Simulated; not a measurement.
## TaN: geometry relaxation (part 1 of 2)

System: TaN (Fm-3m, 2 atoms in the cell).
Method: DFT r2SCAN, scalar-relativistic, plane waves, PAW, no spin polarisation.

The structure was made by swapping elements on the sites of another compound; it need not be a known phase. It belongs to a series of runs on one base structure; here: Hf -> Ta on all its sites, cell and atoms relaxed. Figures and captions count atoms from 1; the log counts them from 0 in places.

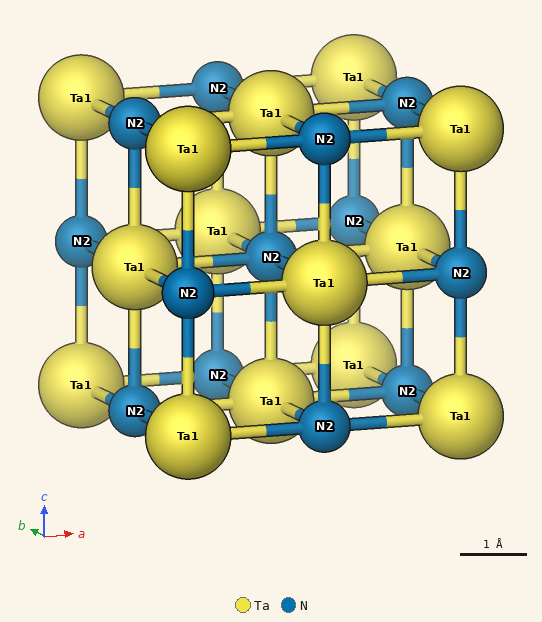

Figure 1. The starting structure (ball-and-stick view of the cell 4 times as large as that of the calculation, set on its symmetry axes, seen slightly off an axis; atoms are numbered from 1 in the order of the input). Near neighbours in the crystal (not all of them lie inside the picture): Ta has 6 N at 2.23 Å; N has 6 Ta at 2.23 Å.

The input
```yaml
crystal:
  lattice:
    - [0.0, 2.2321080172, 2.2321080172]
    - [2.2321080172, 0.0, 2.2321080172]
    - [2.2321080172, 2.2321080172, 0.0]
  atoms:
    - { symbol: Ta, position: [0.0, 0.0, 0.0] }
    - { symbol: "N", position: [0.5, 0.5, 0.5] }
basis:
  ecutwfc: 500
kpoints:
  mp_grid: { grid: [8, 8, 8] }
hamiltonian:
  xc: r2scan
scf:
  occupations: { method: gaussian, width: 0.1 }
output:
  forces: true
  stress: true
  eigenvalues: true
relax:
  adjacent_minimum: "off"
  f_tol: 0.05
  max_steps: 60
  cell: { stress_tol: 0.5 }
```

Command:
```bash
dft run input.yaml --threads 1 --pin off --max-ram 2560MiB --backend cpu --events-out ev --progress --plain --runs-dir out
```

What the program printed
```
Engine: dft, x86_64-unknown-linux-gnu
Pseudopotentials: kind: paw
Pseudopotential: Ta, paw, valence charge 13, recommended cutoff 500 eV (meta_gga), Ta.paw
Pseudopotential: N, paw, valence charge 5, recommended cutoff 500 eV (meta_gga), N.paw
Functional definition: r2SCAN
  parameter k0 = 0.174
  parameter k1 = 0.065
  parameter a1 = 4.9479
  exchange = r2scan_x(k0 = k0, k1 = k1, a1 = a1)
  correlation = r2scan_c
Crystal: 2 atoms, lattice volume = 22.242 Å³
Basis set: ecut = 500 eV, 537 PW (Γ), exchange–correlation on 96×96×96 points (64 copies of the dense FFT grid, shifted against one another)
Bands: 13, of which v1, the nominal top of the filled ones, is band 9 counted from 1 (8 counted from 0)
Symmetry: 48 space group operations
Space group: Fm-3m (ITA 225), of the structure as read, at distance tolerance 2.8e-5 Å
k-points: 29 of 512
Non-local potential: Ta, projectors of the file, l = 0: 3, l = 1: 2, l = 2: 2, l = 3: 1
Non-local potential: N, projectors of the file, l = 0: 2, l = 1: 2, l = 2: 1
PAW form: soft (Blöchl's): semilocal exchange-correlation on the pseudo side does not see the compensation charge
PAW frozen core: Ta, regenerated for the run's functional (the file was generated under x = pbe(κ = 0.804, μ = 0.2195149727645171), c = pbe(β = 0.06672455060314922))
PAW frozen core: N, regenerated for the run's functional (the file was generated under x = pbe(κ = 0.804, μ = 0.2195149727645171), c = pbe(β = 0.06672455060314922))
PAW one-centre angular grid: Ta, 590 points (default); XC on 160 Gauss nodes
PAW one-centre angular grid: N, 302 points (default); XC on 160 Gauss nodes
Initial density: superposition of atomic densities (neutral atoms: chi_scale 0, normalization atom), corrected by the library's trained network
Initial wavefunctions: pseudopotential atomic-orbital guess
Functional: x = r2scan, c = r2scan; τ floored in thin density (d = 2e-4 eV/Å³)
SCF iter   1: F=—  HF=-10330.919549 eV  |F-HF|=—  |Δ(HF+E_count)|=         —  Δρ=7.84e-3  dr2=5.46e-3  dr2_τ=1.17e-1  ethr=1.77e-3  ⟨swp⟩=5.8  Hψ=4759  notcnv=0  defer=2
automatic band count: the SCF goes on with 17 bands, as 13 were too few: the levels above may hold too much charge
preconditioner: auto → none  [insulator: Δε(μ)=0.143 eV  Ē_g=15.851 eV  σ=0.100 eV  W_gap=0.68  n_scr=8 (ndim 8)  ℏωp=24.9 eV  f_vac=0.000  D(μ)=0.65/eV (n_scr^D=0)  ε∞_Penn≈3.5]
SCF iter   2: F=—  HF=-10330.984310 eV  |F-HF|=—  |Δ(HF+E_count)|=   6.48e-2  Δρ=5.28e-3  dr2=2.48e-3  dr2_τ=2.32e-4  ethr=3.03e-5  ⟨swp⟩=2.0  Hψ=1123  notcnv=0  defer=66
SCF iter   3: F=—  HF=-10330.985834 eV  |F-HF|=—  |Δ(HF+E_count)|=   1.52e-3  Δρ=3.23e-3  dr2=2.48e-3  dr2_τ=1.37e-4  ethr=1.38e-5  ⟨swp⟩=3.0  Hψ=711  notcnv=0  defer=66
SCF iter   4: F=—  HF=-10330.985594 eV  |F-HF|=—  |Δ(HF+E_count)|=   2.40e-4  Δρ=1.64e-3  dr2=3.60e-4  dr2_τ=1.08e-4  ethr=1.38e-5  ⟨swp⟩=2.1  Hψ=559  notcnv=0  defer=66
SCF iter   5: F=—  HF=-10330.985536 eV  |F-HF|=—  |Δ(HF+E_count)|=   5.83e-5  Δρ=6.86e-4  dr2=4.05e-5  dr2_τ=3.01e-6  ethr=2.00e-6  ⟨swp⟩=1.6  Hψ=489  notcnv=0  defer=66
SCF iter   6: F=—  HF=-10330.985544 eV  |F-HF|=—  |Δ(HF+E_count)|=   7.71e-6  Δρ=2.49e-4  dr2=6.32e-6  dr2_τ=4.66e-7  ethr=2.25e-7  ⟨swp⟩=1.9  Hψ=565  notcnv=0  defer=66
SCF iter   7: F=—  HF=-10330.985546 eV  |F-HF|=—  |Δ(HF+E_count)|=   2.51e-6  Δρ=8.40e-5  dr2=1.34e-6  dr2_τ=5.13e-8  ethr=3.51e-8  ⟨swp⟩=2.0  Hψ=658  notcnv=0  defer=66
SCF iter   8: F=-10330.985547 eV  HF=-10330.985547 eV  |F-HF|=3.34e-8  |Δ(HF+E_count)|=   1.28e-7  Δρ=1.76e-5  dr2=7.25e-8  dr2_τ=2.26e-9  ethr=5.56e-10  ⟨swp⟩=7.3  Hψ=2319  notcnv=0
SCF 1 converged in 8 iterations: F = -10330.985547 eV  dr2 = 7.25e-8
  greatest PAW one-centre occupation: 0.998 electrons in one spin orbital (limit 2), on the Ta atom at site 0 (counted from 0), in its partial waves of l = 0
relax step   1: F+E_penalty+E_count = -10330.98554651 eV  Δ(F+E_penalty+E_count) = +0.000e0 eV  max|allowed force component| = 7.921e-30 eV/Å  Δτ_max = 0.0000 Å  P = -14.423 GPa  Ω = 22.242 Å³  (8 SCF iters, dr2 threshold 1.00e-7 eV, accepted)
Crystal: 2 atoms, lattice volume = 20.738 Å³
Basis set: ecut = 500 eV, 531 PW (Γ), exchange–correlation on 96×96×96 points (64 copies of the dense FFT grid, shifted against one another)
Bands: 17, of which v1, the nominal top of the filled ones, is band 9 counted from 1 (8 counted from 0)
Initial density: handed on by an earlier stage of this run
Initial wavefunctions: those handed on with the density
iter 1 solved again at ethr=4.81e-5 eV; its pass at ethr=3.10e-3 eV (dr2=8.65e-3 eV) is discarded
SCF iter   1: F=—  HF=-10330.905127 eV  |F-HF|=—  |Δ(HF+E_count)|=         —  Δρ=7.12e-3  dr2=8.90e-3  dr2_τ=8.09e-2  ethr=4.81e-5  ⟨swp⟩=1.3  Hψ=3188  notcnv=0
preconditioner: auto → none  [insulator: Δε(μ)=0.197 eV  Ē_g=16.781 eV  σ=0.100 eV  W_gap=0.81  n_scr=8 (ndim 8)  ℏωp=25.8 eV  f_vac=0.000  D(μ)=0.50/eV (n_scr^D=0)  ε∞_Penn≈3.4]
SCF iter   2: F=—  HF=-10331.017674 eV  |F-HF|=—  |Δ(HF+E_count)|=   1.13e-1  Δρ=2.24e-3  dr2=6.89e-4  dr2_τ=2.89e-4  ethr=4.81e-5  ⟨swp⟩=2.0  Hψ=957  notcnv=0
SCF iter   3: F=—  HF=-10331.018165 eV  |F-HF|=—  |Δ(HF+E_count)|=   4.92e-4  Δρ=8.83e-4  dr2=8.87e-5  dr2_τ=3.05e-5  ethr=3.83e-6  ⟨swp⟩=2.8  Hψ=755  notcnv=0
SCF iter   4: F=—  HF=-10331.018276 eV  |F-HF|=—  |Δ(HF+E_count)|=   1.10e-4  Δρ=4.06e-4  dr2=2.46e-5  dr2_τ=3.42e-6  ethr=4.93e-7  ⟨swp⟩=2.0  Hψ=650  notcnv=0
SCF iter   5: F=—  HF=-10331.018273 eV  |F-HF|=—  |Δ(HF+E_count)|=   2.35e-6  Δρ=1.59e-4  dr2=5.57e-6  dr2_τ=5.63e-7  ethr=1.37e-7  ⟨swp⟩=2.0  Hψ=605  notcnv=0
SCF iter   6: F=—  HF=-10331.018274 eV  |F-HF|=—  |Δ(HF+E_count)|=   2.90e-7  Δρ=6.17e-5  dr2=8.35e-7  dr2_τ=1.68e-8  ethr=3.09e-8  ⟨swp⟩=2.0  Hψ=630  notcnv=0
SCF iter   7: F=-10331.018274 eV  HF=-10331.018274 eV  |F-HF|=9.22e-9  |Δ(HF+E_count)|=   5.64e-8  Δρ=9.81e-6  dr2=2.18e-8  dr2_τ=4.42e-10  ethr=1.11e-9  ⟨swp⟩=5.1  Hψ=2077  notcnv=0
SCF 2 converged in 7 iterations: F = -10331.018274 eV  dr2 = 2.18e-8
relax step   2: F+E_penalty+E_count = -10331.01827364 eV  Δ(F+E_penalty+E_count) = -3.273e-2 eV  max|allowed force component| = 5.818e-30 eV/Å  Δτ_max = 0.0000 Å  P = +9.126 GPa  Ω = 20.738 Å³  energy of the carried Pulay correction = +8.382e-4 eV  (7 SCF iters, dr2 threshold 2.00e-7 eV, accepted)
Crystal: 2 atoms, lattice volume = 21.296 Å³
iter 1 solved again at ethr=7.57e-6 eV; its pass at ethr=3.10e-3 eV (dr2=1.36e-3 eV) is discarded
SCF iter   1: F=—  HF=-10331.015417 eV  |F-HF|=—  |Δ(HF+E_count)|=         —  Δρ=2.61e-3  dr2=1.25e-3  dr2_τ=1.24e-2  ethr=7.57e-6  ⟨swp⟩=1.9  Hψ=2918  notcnv=0
preconditioner: auto → none  [insulator: Δε(μ)=0.209 eV  Ē_g=16.337 eV  σ=0.100 eV  W_gap=0.85  n_scr=8 (ndim 8)  ℏωp=25.4 eV  f_vac=0.000  D(μ)=0.53/eV (n_scr^D=0)  ε∞_Penn≈3.4]
SCF iter   2: F=—  HF=-10331.032214 eV  |F-HF|=—  |Δ(HF+E_count)|=   1.68e-2  Δρ=9.99e-4  dr2=1.71e-4  dr2_τ=3.26e-5  ethr=6.92e-6  ⟨swp⟩=2.0  Hψ=752  notcnv=0
SCF iter   3: F=—  HF=-10331.032268 eV  |F-HF|=—  |Δ(HF+E_count)|=   5.37e-5  Δρ=3.21e-4  dr2=8.53e-6  dr2_τ=5.91e-6  ethr=9.52e-7  ⟨swp⟩=2.8  Hψ=749  notcnv=0
SCF iter   4: F=—  HF=-10331.032275 eV  |F-HF|=—  |Δ(HF+E_count)|=   7.58e-6  Δρ=1.52e-4  dr2=4.39e-6  dr2_τ=4.15e-7  ethr=4.74e-8  ⟨swp⟩=2.1  Hψ=591  notcnv=0
SCF iter   5: F=—  HF=-10331.032277 eV  |F-HF|=—  |Δ(HF+E_count)|=   1.59e-6  Δρ=8.19e-5  dr2=1.57e-6  dr2_τ=2.27e-7  ethr=2.44e-8  ⟨swp⟩=2.0  Hψ=639  notcnv=0
SCF iter   6: F=—  HF=-10331.032277 eV  |F-HF|=—  |Δ(HF+E_count)|=   2.16e-7  Δρ=4.34e-5  dr2=4.39e-7  dr2_τ=5.84e-9  ethr=8.70e-9  ⟨swp⟩=1.0  Hψ=493  notcnv=0
SCF iter   7: F=-10331.032277 eV  HF=-10331.032277 eV  |F-HF|=2.21e-8  |Δ(HF+E_count)|=   8.20e-8  Δρ=1.10e-5  dr2=2.87e-8  dr2_τ=3.56e-10  ethr=1.11e-9  ⟨swp⟩=4.3  Hψ=1386  notcnv=0
SCF 3 converged in 7 iterations: F = -10331.032277 eV  dr2 = 2.87e-8
relax step   3: F+E_penalty+E_count = -10331.03227653 eV  Δ(F+E_penalty+E_count) = -1.400e-2 eV  max|allowed force component| = 4.306e-30 eV/Å  Δτ_max = 0.0000 Å  P = -0.676 GPa  Ω = 21.296 Å³  energy of the carried Pulay correction = +5.204e-4 eV  (7 SCF iters, dr2 threshold 2.00e-7 eV, accepted)
Crystal: 2 atoms, lattice volume = 21.255 Å³
iter 1 solved again at ethr=4.41e-8 eV; its pass at ethr=3.10e-3 eV (dr2=7.93e-6 eV) is discarded
SCF iter   1: F=—  HF=-10331.032296 eV  |F-HF|=—  |Δ(HF+E_count)|=         —  Δρ=1.95e-4  dr2=6.98e-6  dr2_τ=6.34e-5  ethr=4.41e-8  ⟨swp⟩=2.0  Hψ=2647  notcnv=0
preconditioner: auto → none  [insulator: Δε(μ)=0.211 eV  Ē_g=16.393 eV  σ=0.100 eV  W_gap=0.85  n_scr=8 (ndim 8)  ℏωp=25.5 eV  f_vac=0.000  D(μ)=0.53/eV (n_scr^D=0)  ε∞_Penn≈3.4]
SCF iter   2: F=—  HF=-10331.032386 eV  |F-HF|=—  |Δ(HF+E_count)|=   9.01e-5  Δρ=6.91e-5  dr2=7.83e-7  dr2_τ=2.07e-7  ethr=3.88e-8  ⟨swp⟩=2.0  Hψ=729  notcnv=0
SCF iter   3: F=-10331.032386 eV  HF=-10331.032386 eV  |F-HF|=6.34e-8  |Δ(HF+E_count)|=   2.74e-7  Δρ=2.18e-5  dr2=3.53e-8  dr2_τ=2.78e-8  ethr=1.11e-9  ⟨swp⟩=6.7  Hψ=2229  notcnv=0
SCF 4 converged in 3 iterations: F = -10331.032386 eV  dr2 = 3.53e-8
relax step   4: F+E_penalty+E_count = -10331.03238623 eV  Δ(F+E_penalty+E_count) = -1.097e-4 eV  max|allowed force component| = 4.602e-30 eV/Å  Δτ_max = 0.0000 Å  P = +0.001 GPa  Ω = 21.255 Å³  energy of the carried Pulay correction = +5.435e-4 eV  (3 SCF iters, dr2 threshold 2.00e-7 eV, accepted)
Initial wavefunctions: pseudopotential atomic-orbital guess (no wavefunctions were taken with the density)
iter 1 solved again at ethr=5.56e-9 eV; its pass at ethr=3.10e-3 eV (dr2=1.00e-6 eV) is discarded
SCF iter   1: F=—  HF=-10331.031854 eV  |F-HF|=—  |Δ(HF+E_count)|=         —  Δρ=1.27e-4  dr2=3.51e-7  dr2_τ=3.02e-6  ethr=5.56e-9  ⟨swp⟩=3.2  Hψ=3988  notcnv=0
preconditioner: auto → none  [insulator: Δε(μ)=0.211 eV  Ē_g=16.391 eV  σ=0.100 eV  W_gap=0.85  n_scr=8 (ndim 8)  ℏωp=25.5 eV  f_vac=0.000  D(μ)=0.53/eV (n_scr^D=0)  ε∞_Penn≈3.4]
SCF iter   2: F=—  HF=-10331.031854 eV  |F-HF|=—  |Δ(HF+E_count)|=   8.16e-7  Δρ=6.41e-5  dr2=9.37e-8  dr2_τ=1.30e-7  ethr=1.95e-9  ⟨swp⟩=2.7  Hψ=738  notcnv=0
SCF iter   3: F=—  HF=-10331.031855 eV  |F-HF|=—  |Δ(HF+E_count)|=   2.69e-7  Δρ=1.34e-5  dr2=4.12e-8  dr2_τ=5.60e-9  ethr=5.20e-10  ⟨swp⟩=2.8  Hψ=746  notcnv=0
SCF iter   4: F=-10331.031855 eV  HF=-10331.031855 eV  |F-HF|=1.08e-9  |Δ(HF+E_count)|=   9.36e-9  Δρ=2.63e-6  dr2=4.58e-10  dr2_τ=8.69e-11  ethr=1.11e-11  ⟨swp⟩=3.5  Hψ=1759  notcnv=0
SCF 5 converged in 4 iterations: F = -10331.031855 eV  dr2 = 4.58e-10
relax step   5: F+E_penalty+E_count = -10331.03185471 eV  Δ(F+E_penalty+E_count) = +5.315e-4 eV  max|allowed force component| = 4.865e-30 eV/Å  Δτ_max = 0.0000 Å  P = +0.001 GPa  Ω = 21.255 Å³  stress off target by 7.73e-4 GPa  SCF on the basis re-selected at this cell (its energy is not comparable with the rows above)  (4 SCF iters)
```

The r2SCAN cell relaxation behind this (2 atoms in its input) took 6.7 s of wall time on one thread of virtual AMD Turin (Zen 5), with a peak memory of 0.4 GiB. The host was shared, so the time is rough. The program was a development build.
